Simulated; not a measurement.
# H_i (bond centre, by O) in K2MoO4 (C2/m), charge 0, part 2 of 2

One charge state (0) of a hydrogen interstitial in K2MoO4 (C2/m), run in a cell of 56 host atoms with 1 H put in.

Plane-wave PAW DFT, PBEsol; relaxation and single points of a defect supercell.

So far: The starting structure; Geometry, PBEsol.

**2. Geometry, PBEsol (continued)**

Level of this step: plane-wave PAW DFT, PBEsol; relaxation of all atoms of a defect supercell.

Step by step (22 of 24):

| step | energy less that of the first step (eV) | largest force component (eV/Å) |
| --- | --- | --- |
| 1 | 0.0000 | 68.4537 |
| 2 | -16.4048 | 12.4759 |
| 3 | -19.6672 | 8.1587 |
| 4 | -21.2274 | 2.7159 |
| 5 | -21.5374 | 2.7331 |
| 6 | -21.8783 | 2.2447 |
| 8 | -22.8354 | 2.2941 |
| 9 | -23.1002 | 1.6912 |
| 10 | -23.4052 | 1.0016 |
| 11 | -23.5538 | 0.3866 |
| 12 | -23.6137 | 0.8106 |
| 13 | -23.6923 | 0.6075 |
| 14 | -23.7243 | 0.2694 |
| 15 | -23.7436 | 0.1047 |
| 16 | -23.7504 | 0.1275 |
| 17 | -23.7473 | 0.1672 |
| 19 | -23.7589 | 0.0814 |
| 20 | -23.4214 | 2.0962 |
| 21 | -23.7602 | 0.0569 |
| 22 | -23.7606 | 0.0369 |
| 23 | -23.7611 | 0.0114 |
| 24 | -23.7611 | 0.0114 |

Relaxation steps 17, 20 were tried and not accepted.

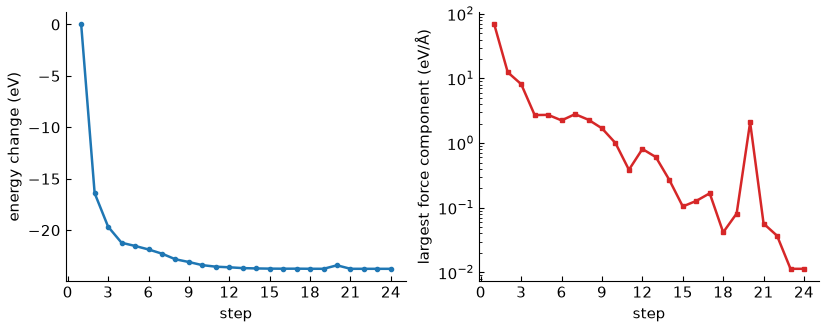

Energy and largest force along the relaxation.

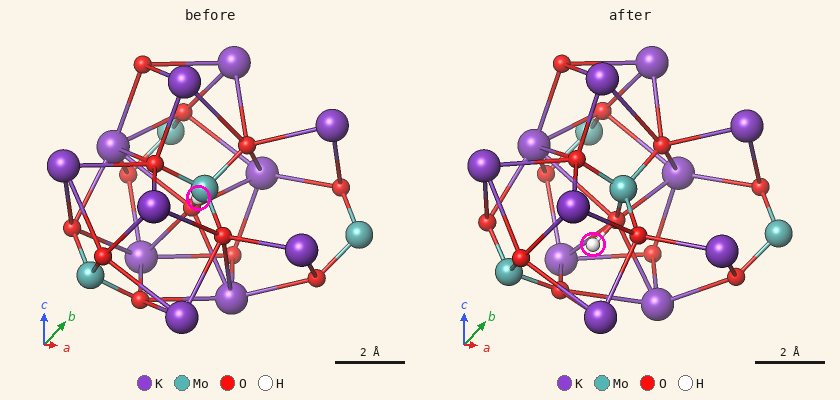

Before and after: the atoms that start within 5 Å of the centre. H57, which moves most, is ringed if it is among them.

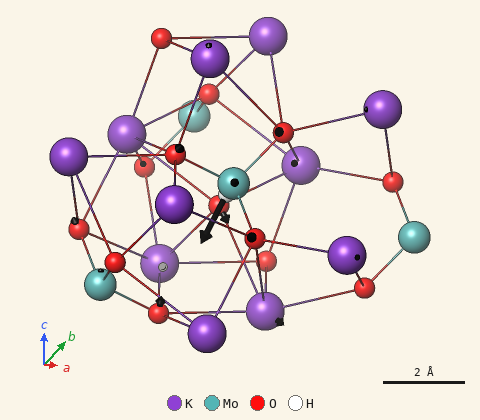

Displacements in the relaxation from the typed sites near the centre, scaled, the mean shift taken out; the longest in the cell stands for 1.59 Å.

The atoms that moved most (Å, from the sites as typed, ahead of the random displacement, the mean shift of all atoms taken out):

| atom | dx | dy | dz | length |
| --- | --- | --- | --- | --- |
| H57 | -1.137 | -0.749 | -0.824 | 1.591 |
| O29 | -0.324 | -0.115 | 0.219 | 0.408 |
| O25 | 0.339 | -0.010 | -0.022 | 0.340 |
| O36 | 0.058 | 0.250 | 0.206 | 0.329 |
| O43 | -0.108 | 0.299 | 0.057 | 0.323 |
| K5 | -0.058 | -0.254 | 0.153 | 0.302 |
| K1 | 0.076 | -0.279 | -0.077 | 0.299 |
| O55 | 0.107 | -0.183 | -0.208 | 0.297 |

The largest force component ends at 0.0114 eV/Å, within the tolerance of 0.02 eV/Å. The energy fell by 23.76 eV, counted from the randomly displaced start.

Neighbours of H57 at the end:

| atom | distance (Å) |
| --- | --- |
| O29 | 1.006 |
| O25 | 1.657 |
| Mo23 | 2.417 |
| K5 | 2.594 |
| K1 | 2.639 |
| Mo18 | 2.810 |
| O43 | 2.954 |
| O46 | 3.161 |

**3. Single point**

Defect states can disperse in a cell of this size, so the energy is taken again at a 2×2×2 shifted mesh, on the relaxed structure. This run also reports how far each state near the gap is spread, and the spin density at the nuclei.

The sampling is now a 2×2×2 shifted mesh.

Input file q0_M1.point/input.yaml:

```yaml
crystal:
  checkpoint: "../q0_M1.relax.run"
  host: checkpoint
basis:
  ecutwfc: 420
  xc_grid: 2
hamiltonian:
  xc: pbesol
kpoints:
  mp_grid: { grid: [2, 2, 2], shift: [0.5, 0.5, 0.5] }
magnetization:
  spin_polarized: true
  initial_magnetization: 1
  spin_locking: { lock_magnetization: hard }
scf:
  occupations: { method: fermi_dirac, width: 0.01 }
  max_iter: 60
output:
  forces: true
  eigenvalues: true
  charged_corrections:
    epsilon: [2.71, 2.75, 2.72]
    static_epsilon: [[6.43, 0.0, -0.24], [0.0, 13.84, 0.0], [-0.24, 0.0, 5.46]]
    defect_position: [0.436133, 0.714567, 0.4445]
  eigenstates: { localisation: true }
  populations: true
  efg: {}
  band_densities: [{ bands: [v1, v1] }, { bands: [c1, c1] }]
  write_density: true
  write_potential: true
  volumetric_format: npy
checkpoint:
  read: "../q0_M1.relax.run"
  write: "../q0_M1.point.run"
  compress: false
  write_wavefunctions: false
  write_every: 100000
```

The run is started by

```sh
$ dft run input.yaml --threads 4 --pin off --max-ram 7536MiB --backend cpu --events-out ev --progress --plain --runs-dir out
```

Numbers of over 12 decimals in the logs are rounded to 6 here.

What it wrote:

```text
[...]
crystal.checkpoint: the structure is that of <dir>, a `relax` run, at its step 24: its result, under pbesol at a charge of 0 e; 57 atoms read, 0 with a starting moment; crystal.structure_sha256 for this input is
Mo: output.efg is read without spin–orbit coupling, which moves field gradients at and beside such atoms by some per cent and up to a factor of two; PAW files take it under magnetization.noncollinear and magnetization.spin_orbit
[...]
Crystal: 57 atoms, lattice volume = 1005.578 Å³
Basis set: ecut = 420 eV, 19613 PW (Γ), exchange–correlation on 144×160×192 points (8 copies of the dense FFT grid, shifted against one another)
Bands: 282, of which v1, the nominal top of the filled ones, is band 225 counted from 1 (224 counted from 0)
Symmetry: 1 space group operations
[...]
k-points: 4 of 8 (time reversal used)
[...]
Starting moments: Σ|m| = 1 μB on 57 of 57 sites; this step starts from the density that it was given
[...]
SCF iter   7: F=-81435.417795 eV  HF=-81435.417795 eV  |F-HF|=9.90e-10  |Δ(HF+E_count)|=   1.08e-8  Δρ=3.24e-7 (↑3.24e-7 ↓3.13e-7)  dr2=3.83e-9  dr2_m=2.66e-10  M=1.000 μB ∫|m|=1.059 μB  ethr=9.63e-12  ⟨swp⟩=7.0  Hψ=11274  notcnv=0
SCF 1 converged in 7 iterations: F = -81435.417795 eV  dr2 = 3.83e-9
[...]
SCF converged after 7 iterations
Stability checked in part: among states of this total moment the steps that led to this state did not find it unstable. No probe was made; neither looks for a lower state of another moment (fixed_total_moment; see scf.lower_state_search)
Magnetization: 1.0000 μB (225.0000 up, 224.0000 down)
Absolute magnetization: 1.0636 μB (∫|ρ↑−ρ↓|, with the PAW one-centre terms)
[...]
Per-site moments (μB) at R_I (Å): [(-1.9861127864602865e-6, 1.088631), (1.6937863798240954e-5, 1.099855), (0.000410176, 1.135785), [... 54 left out ...]
Free energy (F): -81435.417795 eV
[...]
Internal energy: -81435.417795 eV  (E = F + TS)
E sigma→0 (E₀):  -81435.417795 eV
Fermi energy:    7.583166 (↑ 7.584914, ↓ 5.793238) eV
[...]
--- Forces (eV/Å), atoms counted from 1 ---
  atom   1  K     -0.00167508     0.00149106     0.00188811
  atom   2  K     -0.00443477     0.00058985    -0.00004332
  [... 2 atoms left out ...]
  atom   5  K      0.00085495    -0.00186344    -0.00043926
  [... 3 atoms left out ...]
  atom   9  K      0.00049941    -0.00080756     0.00228621
  [... 4 atoms left out ...]
  atom  14  K     -0.00079165     0.00100841    -0.00165992
  [... 8 atoms left out ...]
  atom  23  Mo    -0.00510979     0.00917533     0.00129166
  [... 1 atom left out ...]
  atom  25  O      0.00278884    -0.00827177     0.00241815
  [... 3 atoms left out ...]
  atom  29  O     -0.00212945    -0.01148539    -0.01116630
  [... 6 atoms left out ...]
  atom  36  O     -0.00508084    -0.00317181    -0.00393816
  [... 6 atoms left out ...]
  atom  43  O      0.00535275     0.00028573     0.00030518
  [... 11 atoms left out ...]
  atom  55  O      0.01526849    -0.00115133     0.01084778
  [... 1 atom left out ...]
  atom  57  H      0.00018774     0.00272628    -0.00002475
  max |Σ_I F_I| component: 9.32e-6 eV/Å
--- PAW observables at the nuclei: V_zz in 10²¹ V/m², potentials from the cell's mean, atoms counted from 1 ---
  [... 8 lines on atoms farther from the defect left out ...]
  atom   5  K  V_zz =    +1.653455   η = 0.7675   by run symmetry: allowed
            electrostatic potential = -2065.277586 V   contact ρ = 34665.296799 e/Å³   contact ρ_s (e/Å³): all electrons +0.065186, valence +0.064784
  [... 6 lines on atoms farther from the defect left out ...]
  atom   9  K  V_zz =    -1.186021   η = 0.6135   by run symmetry: allowed
[...]
atom  14  K  V_zz =    -2.143665   η = 0.4786   by run symmetry: allowed
[...]
atom  23  Mo V_zz =    -8.299583   η = 0.9966   by run symmetry: allowed
[...]
atom  25  O  V_zz =    +1.299449   η = 0.3282   by run symmetry: allowed
[...]
atom  29  O  V_zz =    +8.350728   η = 0.7002   by run symmetry: allowed
[...]
atom  36  O  V_zz =    +1.854295   η = 0.6907   by run symmetry: allowed
[...]
atom  43  O  V_zz =    -3.574416   η = 0.8572   by run symmetry: allowed
[...]
atom  55  O  V_zz =    -3.173586   η = 0.3809   by run symmetry: allowed
[...]
atom  57  H  V_zz =    +2.825765   η = 0.0647   by run symmetry: allowed
[...]
--- Band table (eV; the first three rows and the last of 8) ---
[...]
[... further k-points left out ...]
--- Löwdin populations: 57 sites ---
  site symbol       q [e]    m [muB]
     0      K      8.1819     0.0001
     1      K      8.1895     0.0001
  [... 2 atoms left out ...]
     4      K      8.1873     0.0040
  [... 3 atoms left out ...]
     8      K      8.1951     0.0063
  [... 4 atoms left out ...]
    13      K      8.1878     0.0015
  [... 8 atoms left out ...]
    22     Mo     12.6625     0.7013
  [... 1 atom left out ...]
    24      O      6.7094     0.0012
  [... 3 atoms left out ...]
    28      O      6.7629     0.0390
  [... 6 atoms left out ...]
    35      O      6.7294     0.0632
  [... 6 atoms left out ...]
    42      O      6.7285     0.0205
  [... 11 atoms left out ...]
    54      O      6.7580     0.0895
  [... 1 atom left out ...]
    56      H      0.6660    -0.0006
  spilling = 0.005966 (of n_electrons = 449.000000)
--- Band densities, each state counted as filled ---
  window                                       electrons  max residual (eV)  cut levels
  bands: [v1, v1]                    1.000000 + 1.000000             3.1e-5           0
  bands: [c1, c1]                    1.000000 + 1.000000             3.4e-5           0
```

The job ended after 3.5 min (4 threads of Arm Neoverse V1, shared host; peak memory 5.5 GiB; 13 min of CPU time).

Under PBEsol at a 2×2×2 shifted mesh the largest force component on this structure is 0.02 eV/Å.

States next to the filling edge at the first k-point, on the run's own zero (eigenstates.tsv). The participation number counts the atoms that a state is spread over, of 57; bands count from 0.

| spin | band | energy (eV) | occupation | participation | largest share on | share |
| --- | --- | --- | --- | --- | --- | --- |
| down | 218 | 3.337 | 1.00 | 18.4 | O56 | 0.12 |
| down | 219 | 3.370 | 1.00 | 15.0 | O52 | 0.12 |
| down | 220 | 3.399 | 1.00 | 18.9 | O32 | 0.08 |
| down | 221 | 3.465 | 1.00 | 7.4 | O43 | 0.28 |
| down | 222 | 3.551 | 1.00 | 6.2 | O55 | 0.27 |
| down | 223 | 3.691 | 1.00 | 3.1 | O55 | 0.47 |
| down | 224 | 7.881 | 0.00 | 5.3 | Mo18 | 0.40 |
| down | 225 | 7.957 | 0.00 | 4.5 | Mo18 | 0.43 |
| down | 226 | 8.038 | 0.00 | 19.1 | Mo18 | 0.14 |
| down | 227 | 8.103 | 0.00 | 12.2 | Mo19 | 0.21 |
| down | 228 | 8.122 | 0.00 | 17.4 | Mo17 | 0.15 |
| up | 219 | 3.364 | 1.00 | 19.1 | O52 | 0.09 |
| up | 220 | 3.384 | 1.00 | 19.6 | O43 | 0.11 |
| up | 221 | 3.423 | 1.00 | 16.0 | O43 | 0.15 |
| up | 222 | 3.494 | 1.00 | 8.4 | O43 | 0.23 |
| up | 223 | 3.639 | 1.00 | 3.2 | O55 | 0.42 |
| up | 224 | 7.298 | 1.00 | 3.4 | Mo23 | 0.51 |
| up | 225 | 7.874 | 0.00 | 5.4 | Mo18 | 0.39 |
| up | 226 | 7.943 | 0.00 | 5.3 | Mo18 | 0.40 |
| up | 227 | 8.043 | 0.00 | 18.3 | Mo18 | 0.12 |
| up | 228 | 8.094 | 0.00 | 14.7 | Mo23 | 0.18 |
| up | 229 | 8.120 | 0.00 | 11.8 | Mo21 | 0.19 |

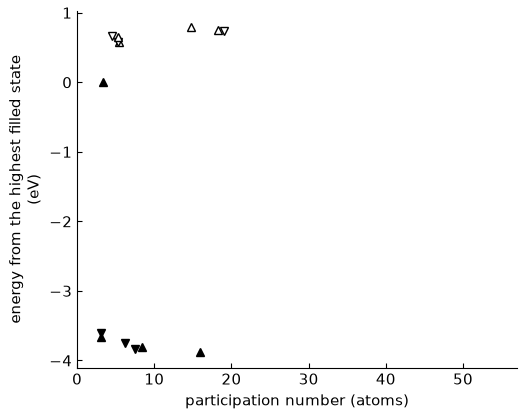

States next to the filling edge at the first k-point: energy against spread. Filled marks are occupied, open marks empty; triangles up and down are the spins.

Under PBEsol at the first k-point of a 2×2×2 shifted mesh, the highest filled state is spin up, spread over 3 of 57 atoms, and the lowest empty one, 0.58 eV above it, is spin up, spread over 5 of 57 atoms.

Valence electrons by atom (Löwdin), nearest atoms first, with the excess over far atoms of the same element, which can also hold differences between inequivalent host sites (the log counts sites from 0):

| atom | distance from the centre (Å) | electrons | excess |
| --- | --- | --- | --- |
| O29 | 0.93 | 6.763 | 0.056 |
| Mo23 | 1.10 | 12.662 | 0.199 |
| H57 | 1.59 | 0.666 | - |
| O55 | 2.09 | 6.758 | 0.051 |
| O36 | 2.44 | 6.729 | 0.023 |
| O43 | 2.45 | 6.729 | 0.022 |
| K9 | 2.94 | 8.195 | 0.007 |
| K14 | 3.05 | 8.188 | -0.001 |

The largest moments in the atoms' spheres: Mo23 0.31, O55 0.07, O36 0.04, O29 0.02, O43 0.01, Mo18 0.00 μB.

Contact couplings A = (2/3) μ0 ge μB gN μN ρs / (2S h), for each element's most abundant magnetic isotope:

| atom | isotope | distance from the centre (Å) | contact spin density (e/Å³) | A (MHz) |
| --- | --- | --- | --- | --- |
| Mo23 | 95Mo | 1.10 | 3.44 | -149.1 |
| O55 | 17O | 2.09 | 0.123 | -11.1 |
| O29 | 17O | 0.93 | 0.0702 | -6.3 |
| O43 | 17O | 2.45 | 0.0617 | -5.5 |
| H57 | 1H | 1.59 | 0.00728 | 4.8 |
| K9 | 39K | 2.94 | 0.117 | 3.6 |
| O40 | 17O | 3.99 | 0.0314 | -2.8 |
| K5 | 39K | 3.42 | 0.0652 | 2.0 |
| O36 | 17O | 2.44 | 0.0212 | -1.9 |
| K8 | 39K | 4.35 | 0.0590 | 1.8 |

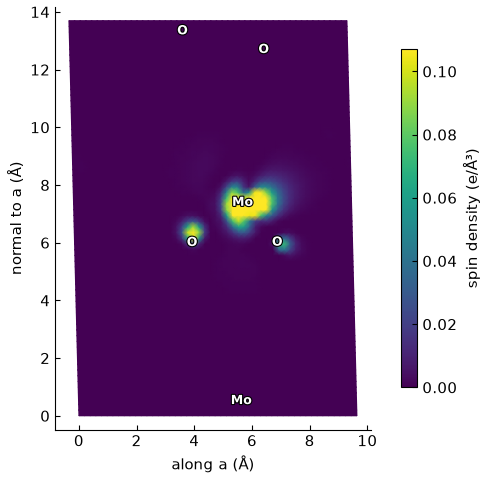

Spin density in the ac plane at fractional y = 0.715, through the centre, with atoms of Mo and O within 0.45 Å of it.

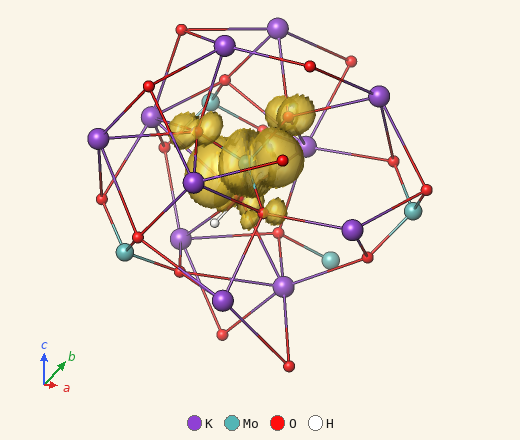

Surface of spin density = 0.023 e/Å³, which holds about 70 % of the integral of its size. Atoms within 5.5 Å of the centre are drawn.

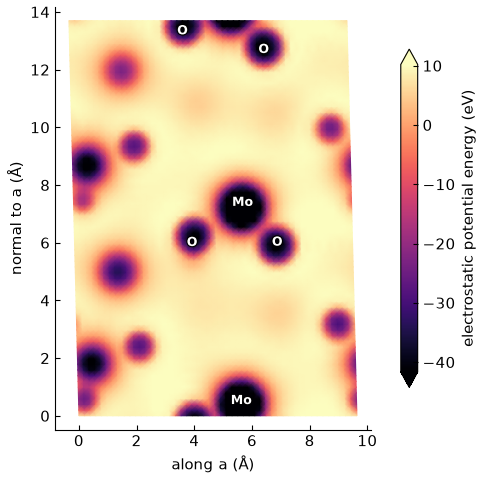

Electrostatic potential energy in the ac plane at fractional y = 0.715, through the centre, with atoms of Mo and O within 0.45 Å of it. With pseudopotentials it is smooth inside the atoms' cores, unlike the true potential.

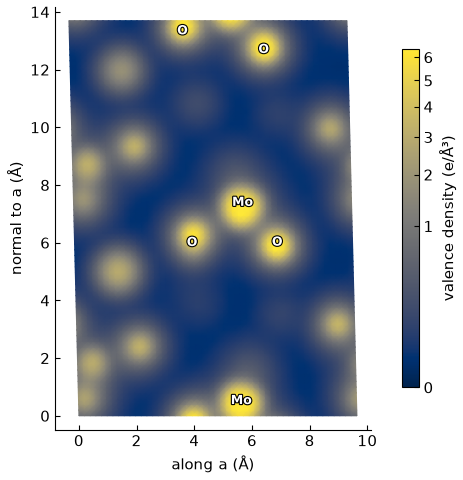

Valence density in the ac plane at fractional y = 0.715, through the centre, with atoms of Mo and O within 0.45 Å of it. It is the smooth field of the valence electrons, not physical close to the nuclei. The colour scale is stretched toward low values.

From the caveats of place-levels on the PBEsol run of this state at a 2×2×2 shifted mesh, each cut to its opening words:

- charge 0 (1 μB): its displacements don't fall off away from the defect: farther atoms stand 0.065 Å off the host's places

**4. Results**

```
charge                                                                 : 0
total moment                                                           : 1.00 μB, locked in the input
energy gained in the first finished relaxation of this state as set up : 23.76 eV, from the start as set up
largest displacement from the places given at the start                : 1.59 Å
neighbours of H57                                                      : O 1.01, O 1.66, Mo 2.42, K 2.59, K 2.64, Mo 2.81 Å
highest filled state at the first k-point                              : spin up, spread over 3 of 57 atoms
lowest empty state at the first k-point                                : 0.58 eV above it, spin up, spread over 5 of 57 atoms
largest contact hyperfine coupling                                     : -149 MHz (95Mo, Mo23)
```

What this shows: At charge 0 the cell relaxes by 23.76 eV from its start (a figure that depends in part on that start) in its first finished relaxation; after the last one (PBEsol) atoms stand up to 1.59 Å from the places given at the start; at the first k-point the highest filled state is spread over 3 of 57 atoms and the lowest empty one lies 0.58 eV above it. place-levels (PBEsol) holds charge 0 at 1 μB, and puts (+1/0) at 3.62 eV and (0/−1) at 4.33 eV (with band filling) above the valence top, with a gap of 4.33 eV. The energy fell by 23.761 eV from the randomly displaced start; against the sites as typed, H57 ends farthest off, by 1.59 Å, once the mean shift is taken out. H57 ends 1.59 Å from where it was put, so the defect's name tells the start alone. What this leaves open: PBEsol makes the gap too small and tends to spread out bound carriers.

[Logs are printed without paths, hosts, clocks, repeated set-up lines and the standing remarks that a program may print on its own settings, such as how far it seeks lower states.]

[Hosts, paths, dates, database ids (printed as entryN), source tags and the programs' standing remarks are cut or masked in the printed files.]

[A defect's name tells the site on which it was built; relaxed atoms can leave that site.]

[For some hosts the program warned that the k-mesh of the response run may be too coarse for force constants and the static dielectric constant; such warnings are not shown here.]
